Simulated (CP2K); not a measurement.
# C2H4Cl2 (1,1-dichloroethane): PM6

What is the vertical ionisation energy of C2H4Cl2 (1,1-dichloroethane) at PM6? 

The results are computed with CP2K 2026.2.

3 further runs of the same task are left out: 2 that didn't finish, 1 set aside as unsound or not needed.

**Measured values to compare with.**

NIST CCCBDB quotes, for the gas: dipole moment 2.06 D.

The runs below are set against these values where they give the same quantity.

**1. Starting point**

C2H4Cl2 has 8 atoms, charge 0, and is taken as a singlet. SMILES: `CC(Cl)Cl`. Geometry: relaxed at PBE0-D4/def2-TZVP.

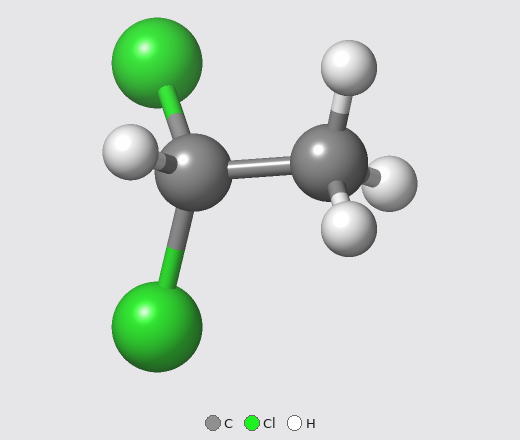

The structure, seen from a chosen angle (carbon grey, chlorine green, hydrogen white).

**2. The energy at PM6**

Contents of molecule.inp:

```
&GLOBAL
 PROJECT molecule
 RUN_TYPE ENERGY
 PRINT_LEVEL MEDIUM
&END GLOBAL

&FORCE_EVAL
 METHOD QUICKSTEP
 &DFT
  &QS
   METHOD PM6
   EPS_DEFAULT 1.0E-10
   &SE
    &COULOMB
     CUTOFF [angstrom] 50
     RC_RANGE [angstrom] 0
    &END COULOMB
    &EXCHANGE
     CUTOFF [angstrom] 50
     RC_RANGE [angstrom] 0
    &END EXCHANGE
   &END SE
  &END QS
  &POISSON
   PERIODIC NONE
   POISSON_SOLVER ANALYTIC
  &END POISSON
  &SCF
   SCF_GUESS ATOMIC
   EPS_SCF 1.0E-06
   MAX_SCF 50
   &OT
    MINIMIZER DIIS
    PRECONDITIONER FULL_ALL
   &END OT
   &OUTER_SCF
    EPS_SCF 1.0E-06
    MAX_SCF 8
   &END OUTER_SCF
  &END SCF
  &PRINT
   &MOMENTS
    PERIODIC F
    REFERENCE COM
    MAX_MOMENT 1
   &END MOMENTS
   &MO_CUBES
    NLUMO 1
    NHOMO -1
    WRITE_CUBE F
   &END MO_CUBES
   &HIRSHFELD OFF
   &END HIRSHFELD
  &END PRINT
 &END DFT
 &SUBSYS
  &CELL
   ABC 10.8 11.2 10.2
   PERIODIC NONE
  &END CELL
  &COORD
   C      5.898225     6.538045     5.040225
   C      5.499275     5.094505     5.174105
   Cl     6.793005     4.024235     4.591375
   Cl     3.987665     4.772215     4.296635
   H      6.074775     6.787725     3.993895
   H      5.102145     7.175765     5.428335
   H      6.812335     6.719785     5.608075
   H      5.314225     4.807135     6.206105
  &END COORD
 &END SUBSYS
&END FORCE_EVAL
```

Command:

```bash
$ OMP_NUM_THREADS=1 cp2k.psmp molecule.inp > molecule.out
```

The log of the run:

```text
CP2K| version string:                                       CP2K version 2026.2
[...]
 GLOBAL| Method name                                                        CP2K
[...]
 GLOBAL| Run type                                                         ENERGY
[...]
                             - Atoms:                                          8
[...]
                             - Spherical basis functions:                     30
[...]
 Number of electrons:                                                         26
[...]
     1 OT DIIS     0.15E+00    0.0     0.30455790       -25.7600659385 -2.58E+01
[...]
     5 OT DIIS     0.15E+00    0.0     0.00000045       -29.7254362444 -2.63E-10
  *** SCF run converged in     5 steps ***
  Core-core repulsion energy [eV]:                           1577.80912596876078
  Core Hamiltonian energy [eV]:                             -1282.53139515491966
  Two-electron integral energy [eV]:                        -2208.29597352803421
  Electronic energy [eV]:                                   -2386.67938191893654
  Total energy [eV]:                                         -808.87025595017599
  Atomic reference energy [eV]:                               807.58240245756281
  Heat of formation [kcal/mol]:                               -29.69860941989786
[...]
 SE_DIPOLE| Moment [Debye]         -0.33262106      -1.80416091      -1.41291350
 SE_DIPOLE| Derivative [a.u.]       0.00000000       0.00000000       0.00000000
 *** WARNING in qs_scf_post_se.F:140 :: Printing of MO cube files not ***
 *** implemented for Semi-Empirical method.                           ***
 ENERGY| Total FORCE_EVAL ( QS ) energy [hartree]            -29.725436244407952
[...]
```

It took 0.52 s on 1 thread of Arm Neoverse V2, shared host.

**3. The doublet cation**

Contents of calc.inp:

```
&GLOBAL
    PROJECT_NAME calc
    RUN_TYPE ENERGY
    PRINT_LEVEL MEDIUM
&END GLOBAL

&FORCE_EVAL
    METHOD Quickstep
    &DFT
        CHARGE 1
        MULTIPLICITY 2
        LSD T
        &QS
            METHOD PM6
            EPS_DEFAULT 1.0E-10
            &SE
                &COULOMB
                    CUTOFF [angstrom] 50
                    RC_RANGE [angstrom] 0
                &END COULOMB
                &EXCHANGE
                    CUTOFF [angstrom] 50
                    RC_RANGE [angstrom] 0
                &END EXCHANGE
            &END SE
        &END QS
        &POISSON
            PERIODIC NONE
            POISSON_SOLVER ANALYTIC
        &END POISSON
        &SCF
            SCF_GUESS ATOMIC
            EPS_SCF 1.0E-06
            MAX_SCF 50
            &OT
                MINIMIZER DIIS
                PRECONDITIONER FULL_ALL
            &END OT
            &OUTER_SCF
                EPS_SCF 1.0E-06
                MAX_SCF 8
            &END OUTER_SCF
        &END SCF
        &PRINT
            &MOMENTS
                PERIODIC F
                REFERENCE COM
                MAX_MOMENT 1
            &END MOMENTS
            &MO_CUBES
                NLUMO 1
                NHOMO -1
                WRITE_CUBE F
            &END MO_CUBES
            &HIRSHFELD OFF
            &END HIRSHFELD
        &END PRINT
    &END DFT
    &SUBSYS
        &CELL
            ABC 10.8 11.2 10.2
            PERIODIC NONE
        &END CELL
        &COORD
            C      5.898225     6.538045     5.040225
            C      5.499275     5.094505     5.174105
            Cl     6.793005     4.024235     4.591375
            Cl     3.987665     4.772215     4.296635
            H      6.074775     6.787725     3.993895
            H      5.102145     7.175765     5.428335
            H      6.812335     6.719785     5.608075
            H      5.314225     4.807135     6.206105
        &END COORD
    &END SUBSYS
&END FORCE_EVAL
```

Command:

```bash
$ OMP_NUM_THREADS=1 cp2k.psmp calc.inp > calc.out
```

The log of the run:

```text
CP2K| version string:                                       CP2K version 2026.2
[...]
 GLOBAL| Method name                                                        CP2K
[...]
 GLOBAL| Run type                                                         ENERGY
[...]
                             - Atoms:                                          8
[...]
                             - Spherical basis functions:                     30
[...]
 Number of electrons:                                                         13
[...]
     1 OT DIIS     0.15E+00    0.0     0.15101278       -25.4103086541 -2.54E+01
[...]
    28 OT DIIS     0.15E+00    0.0     0.00000044       -29.3305864122 -3.96E-09
  *** SCF run converged in    28 steps ***
  Core-core repulsion energy [eV]:                           1577.80912596876078
  Core Hamiltonian energy [eV]:                             -1234.28834785832464
  Two-electron integral energy [eV]:                        -2283.29324742291101
  Electronic energy [eV]:                                   -2375.93497156978037
  Total energy [eV]:                                         -798.12584560101948
  Atomic reference energy [eV]:                               807.58240245756281
  Heat of formation [kcal/mol]:                               218.07339899330603
[...]
 SE_DIPOLE| Moment [Debye]          3.06102430      -1.42067272      -0.73222215
 SE_DIPOLE| Derivative [a.u.]       0.00000000       0.00000000       0.00000000
 *** WARNING in qs_scf_post_se.F:140 :: Printing of MO cube files not ***
 *** implemented for Semi-Empirical method.                           ***
 ENERGY| Total FORCE_EVAL ( QS ) energy [hartree]            -29.330586412227596
[...]
```

Run time: 1.2 s. Hardware: 1 thread of Arm Neoverse V2, shared host.

**4. Summary of results**

Level: PM6.

| quantity | value |
| --- | --- |
| singlet C2H4Cl2: total energy | -29.72544 Eh |
| singlet C2H4Cl2: dipole moment | 2.32 D |
| singlet C2H4Cl2: heat of formation | -29.7 kcal/mol |
| doublet cation: total energy | -29.33059 Eh |
| doublet cation: heat of formation | 218.1 kcal/mol |
| vertical ionisation energy (to the doublet cation) | 10.744 eV |

**Reading.** The vertical ionisation energy comes to 10.74 eV (248 kcal/mol). Experiment gives 2.06 D for the dipole moment (NIST CCCBDB), so the computed value is 0.26 D (12 %) too high.
